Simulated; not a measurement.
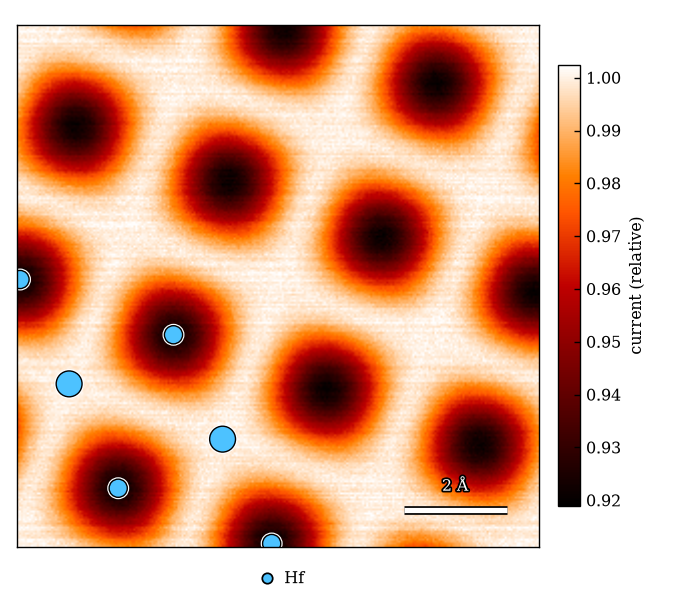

Constant-height image 3.5 Å above the topmost atom of Hf(100) (Fm-3m bulk, 5 atomic planes (those closer than 0.6 Å count as one), 9 Å), sample bias +1.50 V. The atoms seen from above are drawn over one corner (deeper ones smaller). Noise was added to mimic a scan.

The STM signal is simulated in the Tersoff–Hamann approximation. Bias windows are sharp sums over the levels of the k mesh.

These are results of DFT PBE, scalar-relativistic, plane waves, PAW, not measurements. Cutoff 420 eV, 23 × 23 k-points, Gaussian smearing 0.1 eV, dipole correction. The slab is a cut without reconstruction beyond its cell, at the source's lattice constants, with its lower half held fixed and the rest relaxed. Relaxation changes the spacing of inner planes by up to 7 %, all the same way; the held half keeps the source's spacing. This isn't the element's usual hcp form. No spin polarisation. Spin–orbit coupling is left out; with Hf it can shift levels and gaps. The run couldn't confirm all of its levels under its output density. The run warns that the functional's potential is rough in the thin density of the vacuum, where the tip is; weak contrasts and barriers may feel it.

```cif
data_structure
_symmetry_space_group_name_H-M 'P 1'
_symmetry_Int_Tables_number 1
_cell_length_a 3.1396
_cell_length_b 3.1396
_cell_length_c 26.8800
_cell_angle_alpha 90.000
_cell_angle_beta 90.000
_cell_angle_gamma 90.000
_cell_volume 264.95
loop_
_atom_site_label
_atom_site_type_symbol
_atom_site_fract_x
_atom_site_fract_y
_atom_site_fract_z
_atom_site_occupancy
Hf1 Hf 0.50000 0.50000 0.33482 1
Hf2 Hf 0.00000 0.00000 0.41741 1
Hf3 Hf 0.50000 0.50000 0.50270 1
Hf4 Hf 0.00000 0.00000 0.59130 1
Hf5 Hf 0.50000 0.50000 0.66789 1
```

Q: Assign the bright and dark features to the surface structure.

A: The brightest spots lie over the top Hf atoms; the darkest points are over the sites above the Hf atoms 2.1 Å below the top plane. The brightest point carries 1.1 times the current of the darkest. So weak a contrast (1.09 times) depends on the k-mesh and on the tip.

Run times: of two timed runs behind this (inputs of 5 atoms), the shorter took 2.6 min of wall time and the longer 7.8 min, on one thread of Arm Neoverse V1. Among them: PBE relaxation, 2.6 min. Launch command: `dft run input.yaml --threads 1 --pin off --max-ram 2211MiB --backend cpu --events-out ev --progress --plain --runs-dir out`. The hosts were shared with other jobs. The program was a development build.
